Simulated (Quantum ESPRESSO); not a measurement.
# AlN (P6_3mc): zone-centre phonons

Aim: the zone-centre modes of AlN (P6_3mc).

Main program and level: Quantum ESPRESSO 7.5; DFT LDA, scalar-relativistic, plane waves, PseudoDojo norm-conserving pseudopotentials.

Experimental background.

For AlN, wurtzite (literature value), “Electronic structure and chemical bonding anisotropy investigation of wurtzite AlN” (2011, arxiv:1112.6088) quotes earlier work: lattice constant a (a lattice parameter, reported experimental value) 3.111 Å [Literature experimental value cited in the paper's theory part].

“Bond-bending modes and stability of tetrahedral semiconductors under high pressure: a puzzle of AlN” (2003, arxiv:cond-mat/0301045) reports for AlN, wurtzite, by Raman, backscattering, 514.5 nm (20 um thick crystal grown on sapphire by vapor phase epitaxy, 300 K): Raman mode (E2(low), bond-bending E2^1) 249 cm⁻¹; Raman mode (A1(TO)) 610 cm⁻¹; Raman mode (E2(high), E2^2) 657 cm⁻¹; Raman mode (E1(TO)) 669 cm⁻¹.

The database entry behind the starting cell differs from later determinations by our own check (inner coordinate u about 0.002 short), so it need not match the best structure at ambient conditions.

### Step 1. Set-up

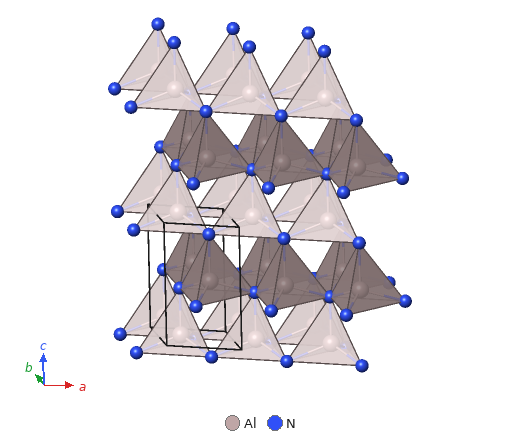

The starting structure, seen slightly off an axis (aluminium light grey, nitrogen blue). 3×2×2 cells are drawn. Some periodic images of atoms are drawn too.

### Step 2. A probe with smearing

Before anything dear is run, a loose run with smearing shows whether this is a metal and how far the cell is from rest.

Input file probe.in:

```
 &control
    calculation='scf',
    prefix='x',
    outdir='./tmp',
    pseudo_dir='./pseudo',
    tprnfor=.true.,
    tstress=.true.,
    verbosity='high',
 /
 &system
    ibrav=4,
    celldm(1)=5.88271743,
    celldm(3)=1.60006425,
    nat=4,
    ntyp=2,
    ecutwfc=92.0,
    occupations='smearing',
    smearing='gaussian',
    degauss=0.01,
 /
 &electrons
    conv_thr=1.0d-07,
    mixing_beta=0.7,
    electron_maxstep=100,
 /
ATOMIC_SPECIES
 Al     26.9815  Al.upf
 N      14.0070  N.upf
ATOMIC_POSITIONS crystal
 Al     0.333333330   0.666666670   0.000000000
 Al     0.666666670   0.333333330   0.500000000
 N      0.333333330   0.666666670   0.380000000
 N      0.666666670   0.333333330   0.880000000
K_POINTS automatic
 6 6 4 0 0 0
```

Run with:

```bash
OMP_NUM_THREADS=1 mpirun -n 8 pw.x -nk 8 -in probe.in > probe.out
```

What it wrote:

```text
[banners, grids, parts of the stress and lines that vanish by symmetry left out]
Program PWSCF v.7.5
     bravais-lattice index     =            4
     lattice parameter (alat)  =       5.8827  a.u.
[...]
kinetic-energy cutoff     =      92.0000  Ry
     charge density cutoff     =     368.0000  Ry
     scf convergence threshold =      1.0E-07
[...]
Exchange-correlation= SLA  PW   NOGX NOGC
                           (   1   4   0   0   0   0   0)
[...]
12 Sym. Ops. (no inversion) found ( 6 have fractional translation)
[...]
(     0          1          0      )
                  (     0          0          1      )
[...]
(  0.0000000  1.0000000  0.0000000 )
                  (  0.0000000  0.0000000  1.0000000 )
[...]
(     0         -1          0      )       (  0.0000000 )
[...]
(     0          0          1      )
[...]
( -0.8660254 -0.5000000  0.0000000 )
                  (  0.0000000  0.0000000  1.0000000 )
[...]
number of k points=    21  Gaussian smearing, width (Ry)=  0.0100
[...]
End of self-consistent calculation
[...]
the Fermi energy is     8.3860 ev
!    total energy              =     -51.37326844 Ry
[...]
convergence has been achieved in   9 iterations
[...]
atom    1 type  1   force =     0.00000000    0.00000000   -0.00449318
     atom    2 type  1   force =    -0.00000000   -0.00000000   -0.00449318
     atom    3 type  2   force =     0.00000000    0.00000000    0.00449318
     atom    4 type  2   force =    -0.00000000    0.00000000    0.00449318
[...]
Total force =     0.008986     Total SCF correction =     0.000018
[...]
total   stress  (Ry/bohr**3)                   (kbar)     P=      -58.85
[...]
XML data file, charge density, pseudopotentials, collected wavefunctions

   JOB DONE.
```

The job ended after 3.7 s (8 MPI ranks of Arm Neoverse V1, shared host; 29 s of CPU time).

Read from the output:

```
volume per atom   : 10.45 Å³
pressure          : -5.885 GPa
gap on the k-mesh : 4.256 eV
```

A gap of 4.3 eV opens on this mesh, so the crystal is taken as an insulator; the start stands at -5.9 GPa.

### Step 3. Relaxation

The relaxation runs at a cutoff a fifth above that of the response, since stress converges more slowly with the basis than frequencies do. Forces and stress are brought to rest with tight thresholds.

Input file relax.in:

```
 &control
    calculation='vc-relax',
    prefix='x',
    outdir='./tmp',
    pseudo_dir='./pseudo',
    tprnfor=.true.,
    tstress=.true.,
    forc_conv_thr=2.0d-05,
    etot_conv_thr=1.0d-07,
    nstep=40,
 /
 &system
    ibrav=4,
    celldm(1)=5.88271743,
    celldm(3)=1.60006425,
    nat=4,
    ntyp=2,
    ecutwfc=110,
    occupations='fixed',
    nbnd=10,
 /
 &electrons
    conv_thr=1.0d-11,
    mixing_beta=0.7,
    electron_maxstep=100,
 /
 &ions
 /
 &cell
    press_conv_thr=0.2,
 /
ATOMIC_SPECIES
 Al     26.9815  Al.upf
 N      14.0070  N.upf
ATOMIC_POSITIONS crystal
 Al     0.333333330   0.666666670   0.000000000
 Al     0.666666670   0.333333330   0.500000000
 N      0.333333330   0.666666670   0.380000000
 N      0.666666670   0.333333330   0.880000000
K_POINTS automatic
 9 9 4 0 0 0
```

Run with:

```bash
OMP_NUM_THREADS=1 mpirun -n 8 pw.x -nk 8 -in relax.in > relax.out
```

What it wrote:

```text
[banners, grids, parts of the stress and lines that vanish by symmetry left out]
[banner, memory and clock lines left out]
Program PWSCF v.7.5

[...]
kinetic-energy cutoff     =     110.0000  Ry
     charge density cutoff     =     440.0000  Ry
     scf convergence threshold =      1.0E-11
[...]
energy convergence thresh.=      1.0E-07
     force convergence thresh. =      2.0E-05
     press convergence thresh. =      2.0E-01
     Exchange-correlation= SLA  PW   NOGX NOGC
                           (   1   4   0   0   0   0   0)
[...]
12 Sym. Ops. (no inversion) found ( 6 have fractional translation)
[...]
number of k points=    36
[...]
End of self-consistent calculation
[...]
highest occupied, lowest unoccupied level (ev):     6.7929   11.0487
!    total energy              =     -51.37347749 Ry
[...]
convergence has been achieved in  18 iterations
[...]
atom    1 type  1   force =     0.00000000    0.00000000   -0.00443929
     atom    2 type  1   force =     0.00000000    0.00000000   -0.00443929
     atom    3 type  2   force =     0.00000000    0.00000000    0.00443929
     atom    4 type  2   force =     0.00000000    0.00000000    0.00443929
     Total force =     0.008879     Total SCF correction =     0.000000
[...]
total   stress  (Ry/bohr**3)                   (kbar)     P=      -58.61
[...]
number of bfgs steps    =   0
[...]
CELL_PARAMETERS (alat=  5.88271743)
[...]
ATOMIC_POSITIONS (crystal)
Al               0.3333333300        0.6666666700       -0.0004716260
Al               0.6666666700        0.3333333300        0.4995283740
N                0.3333333300        0.6666666700        0.3804716260
N                0.6666666700        0.3333333300        0.8804716260
[...]
New effective cutoffs (rho, wfc):  449.39  112.44
[...]
End of self-consistent calculation
[...]
highest occupied, lowest unoccupied level (ev):     7.1164   11.6350
!    total energy              =     -51.37522660 Ry
[...]
convergence has been achieved in  10 iterations
[...]
atom    1 type  1   force =     0.00000000    0.00000000   -0.00129049
     atom    2 type  1   force =     0.00000000    0.00000000   -0.00129049
     atom    3 type  2   force =    -0.00000000    0.00000000    0.00129049
     atom    4 type  2   force =     0.00000000    0.00000000    0.00129049
     Total force =     0.002581     Total SCF correction =     0.000000
[...]
total   stress  (Ry/bohr**3)                   (kbar)     P=        1.29
[...]
number of bfgs steps    =   1
[...]
CELL_PARAMETERS (alat=  5.88271743)
[...]
ATOMIC_POSITIONS (crystal)
[...]
New effective cutoffs (rho, wfc):  449.02  112.35
[...]
End of self-consistent calculation
[...]
highest occupied, lowest unoccupied level (ev):     7.1172   11.6250
!    total energy              =     -51.37523579 Ry
[...]
convergence has been achieved in   6 iterations
[...]
atom    1 type  1   force =     0.00000000    0.00000000   -0.00091109
     atom    2 type  1   force =    -0.00000000    0.00000000   -0.00091109
     atom    3 type  2   force =    -0.00000000   -0.00000000    0.00091109
     atom    4 type  2   force =     0.00000000    0.00000000    0.00091109
     Total force =     0.001822     Total SCF correction =     0.000000
[...]
total   stress  (Ry/bohr**3)                   (kbar)     P=        0.01
[...]
number of bfgs steps    =   2
[...]
CELL_PARAMETERS (alat=  5.88271743)
[...]
ATOMIC_POSITIONS (crystal)
[...]
New effective cutoffs (rho, wfc):  448.82  112.28
[...]
End of self-consistent calculation
[...]
highest occupied, lowest unoccupied level (ev):     7.1255   11.6249
!    total energy              =     -51.37524319 Ry
[...]
convergence has been achieved in   6 iterations
[...]
atom    1 type  1   force =     0.00000000    0.00000000   -0.00045343
     atom    2 type  1   force =    -0.00000000   -0.00000000   -0.00045343
[...]
Total force =     0.000907     Total SCF correction =     0.000001
[...]
total   stress  (Ry/bohr**3)                   (kbar)     P=       -0.27
[...]
number of bfgs steps    =   3
[...]
CELL_PARAMETERS (alat=  5.88271743)
[...]
ATOMIC_POSITIONS (crystal)
[...]
New effective cutoffs (rho, wfc):  448.68  112.21
[...]
End of self-consistent calculation
[...]
highest occupied, lowest unoccupied level (ev):     7.1370   11.6293
!    total energy              =     -51.37524600 Ry
[...]
convergence has been achieved in   6 iterations
[...]
Total force =     0.000003     Total SCF correction =     0.000001
[...]
total   stress  (Ry/bohr**3)                   (kbar)     P=       -0.11
[...]
number of bfgs steps    =   4
[...]
small trust_radius: resetting bfgs history
[...]
CELL_PARAMETERS (alat=  5.88271743)
[...]
ATOMIC_POSITIONS (crystal)
[...]
New effective cutoffs (rho, wfc):  448.70  112.21
[...]
End of self-consistent calculation
[...]
highest occupied, lowest unoccupied level (ev):     7.1376   11.6304
!    total energy              =     -51.37524601 Ry
[...]
convergence has been achieved in   6 iterations
[...]
atom    1 type  1   force =    -0.00000000    0.00000000   -0.00000588
     atom    2 type  1   force =    -0.00000000   -0.00000000   -0.00000588
     atom    3 type  2   force =    -0.00000000    0.00000000    0.00000588
     atom    4 type  2   force =     0.00000000    0.00000000    0.00000588
     Total force =     0.000012     Total SCF correction =     0.000000
[...]
total   stress  (Ry/bohr**3)                   (kbar)     P=        0.01
[...]
bfgs converged in   6 scf cycles and   5 bfgs steps
[...]
End of BFGS Geometry Optimization
     Final enthalpy           =     -51.3752460099 Ry
     File ./tmp/x.bfgs deleted, as requested
[...]
CELL_PARAMETERS (alat=  5.88271743)
[...]
ATOMIC_POSITIONS (crystal)
[...]
N                0.3333333300        0.6666666700        0.3809756936
N                0.6666666700        0.3333333300        0.8809756936
[...]
Final scf calculation at the relaxed structure.
[...]
kinetic-energy cutoff     =     110.0000  Ry
     charge density cutoff     =     440.0000  Ry
     scf convergence threshold =      1.0E-13
[...]
press convergence thresh. =      2.0E-01
     Exchange-correlation= SLA  PW   NOGX NOGC
                           (   1   4   0   0   0   0   0)
[...]
12 Sym. Ops. (no inversion) found ( 6 have fractional translation)
[...]
number of k points=    36
[...]
End of self-consistent calculation
[...]
highest occupied, lowest unoccupied level (ev):     7.1376   11.6304
!    total energy              =     -51.37523298 Ry
[...]
convergence has been achieved in  19 iterations
[...]
atom    1 type  1   force =    -0.00000000    0.00000000   -0.00000589
     atom    2 type  1   force =     0.00000000   -0.00000000   -0.00000589
     atom    3 type  2   force =     0.00000000    0.00000000    0.00000589
     atom    4 type  2   force =    -0.00000000    0.00000000    0.00000589
     Total force =     0.000012     Total SCF correction =     0.000000
[...]
total   stress  (Ry/bohr**3)                   (kbar)     P=        0.00
[...]
XML data file, charge density, pseudopotentials, collected wavefunctions
```

Elapsed: 38 s, on 8 MPI ranks; 5 min of CPU time.

Step by step:

| step | energy less that of the first step (eV) | largest force (eV/Å) | pressure (GPa) | volume (Å³) |
| --- | --- | --- | --- | --- |
| 1 | 0.0000 | 0.1141 | -5.86 | 41.80 |
| 2 | -0.0238 | 0.0332 | 0.13 | 40.57 |
| 3 | -0.0239 | 0.0234 | 0.00 | 40.59 |
| 4 | -0.0240 | 0.0117 | -0.03 | 40.59 |
| 5 | -0.0241 | 0.0000 | -0.01 | 40.58 |
| 6 | -0.0241 | 0.0002 | 0.00 | 40.58 |
| 7 | -0.0239 | 0.0002 | 0.00 | 40.58 |

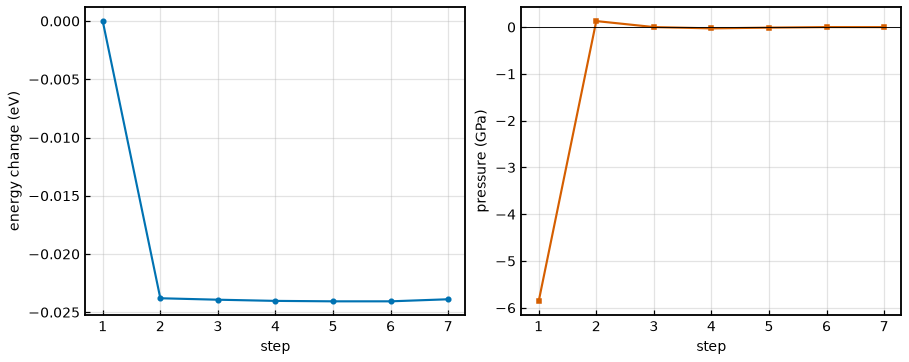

Energy and pressure along the relaxation.

| conventional cell, symmetrised | before | after | change |
| --- | --- | --- | --- |
| a (Å) | 3.113 | 3.082 | -1.0 % |
| b (Å) | 3.113 | 3.082 | -1.0 % |
| c (Å) | 4.981 | 4.933 | -1.0 % |
| volume (Å³/atom) | 10.45 | 10.15 | -2.9 % |

Final coordinates:

```cif
data_structure
_symmetry_space_group_name_H-M 'P 1'
_symmetry_Int_Tables_number 1
_cell_length_a 3.0820
_cell_length_b 3.0820
_cell_length_c 4.9333
_cell_angle_alpha 90.000
_cell_angle_beta 90.000
_cell_angle_gamma 120.000
_cell_volume 40.58
loop_
_atom_site_label
_atom_site_type_symbol
_atom_site_fract_x
_atom_site_fract_y
_atom_site_fract_z
_atom_site_occupancy
Al1 Al 0.33333 0.66667 0.99902 1
Al2 Al 0.66667 0.33333 0.49902 1
N3 N 0.33333 0.66667 0.38098 1
N4 N 0.66667 0.33333 0.88098 1
```

The last row of the table of steps is pw.x's closing run on a basis chosen anew for the final cell, so its energy can jump.

Numbers from this step:

```
volume per atom   : 10.15 Å³
pressure          : 0 GPa
gap on the k-mesh : 4.493 eV
```

The volume changes by -2.9 % from the cell with which this run began.

### Step 4. Self-consistent run for the response

The response is built on this ground state, so it is converged far tighter than an energy would need. With a gap, occupations are fixed, which also allows the response to an electric field.

Input file scf.in:

```
 &control
    calculation='scf',
    prefix='x',
    outdir='./tmp',
    pseudo_dir='./pseudo',
    tprnfor=.true.,
    tstress=.true.,
 /
 &system
    ibrav=4,
    celldm(1)=5.8241909,
    celldm(3)=1.6006608,
    nat=4,
    ntyp=2,
    ecutwfc=92.0,
    occupations='fixed',
    nbnd=10,
 /
 &electrons
    conv_thr=1.0d-12,
    mixing_beta=0.7,
    electron_maxstep=100,
 /
ATOMIC_SPECIES
 Al     26.9815  Al.upf
 N      14.0070  N.upf
ATOMIC_POSITIONS crystal
 Al     0.333333333   0.666666667  -0.000975694
 Al     0.666666667   0.333333333   0.499024306
 N      0.333333333   0.666666667   0.380975694
 N      0.666666667   0.333333333   0.880975694
K_POINTS automatic
 9 9 4 0 0 0
```

Run with:

```bash
OMP_NUM_THREADS=1 mpirun -n 8 pw.x -nk 8 -in scf.in > scf.out
```

What it wrote:

```text
[banners, grids, parts of the stress and lines that vanish by symmetry left out]
[banner, memory and clock lines left out]
Program PWSCF v.7.5

[...]
kinetic-energy cutoff     =      92.0000  Ry
     charge density cutoff     =     368.0000  Ry
     scf convergence threshold =      1.0E-12
[...]
Exchange-correlation= SLA  PW   NOGX NOGC
                           (   1   4   0   0   0   0   0)
[...]
12 Sym. Ops. (no inversion) found ( 6 have fractional translation)
[...]
number of k points=    36
[...]
End of self-consistent calculation
[...]
highest occupied, lowest unoccupied level (ev):     7.1376   11.6304
!    total energy              =     -51.37512515 Ry
[...]
convergence has been achieved in  14 iterations
[...]
atom    1 type  1   force =     0.00000000    0.00000000   -0.00000747
     atom    2 type  1   force =     0.00000000   -0.00000000   -0.00000747
     atom    3 type  2   force =     0.00000000    0.00000000    0.00000747
     atom    4 type  2   force =    -0.00000000   -0.00000000    0.00000747
     Total force =     0.000015     Total SCF correction =     0.000000
[...]
total   stress  (Ry/bohr**3)                   (kbar)     P=        0.17
[...]
XML data file, charge density, pseudopotentials, collected wavefunctions
```

Run time: 7.1 s. Hardware: 8 MPI ranks; 56 s of CPU time.

This step gave:

```yaml
pressure: 0.01700 GPa
```

The cell stands at 0.017 GPa, close enough for phonons.

(Part 1 of 3 ends here.)

[Host names and launcher messages were left out of these logs when they were recorded.]

[Logs are printed without paths, hosts, clocks, repeated set-up lines and the standing remarks that a program may print on its own settings, such as how far it seeks lower states.]

[Hosts, paths, dates, database ids (printed as entryN), source tags and the programs' standing remarks are cut or masked in the printed files.]
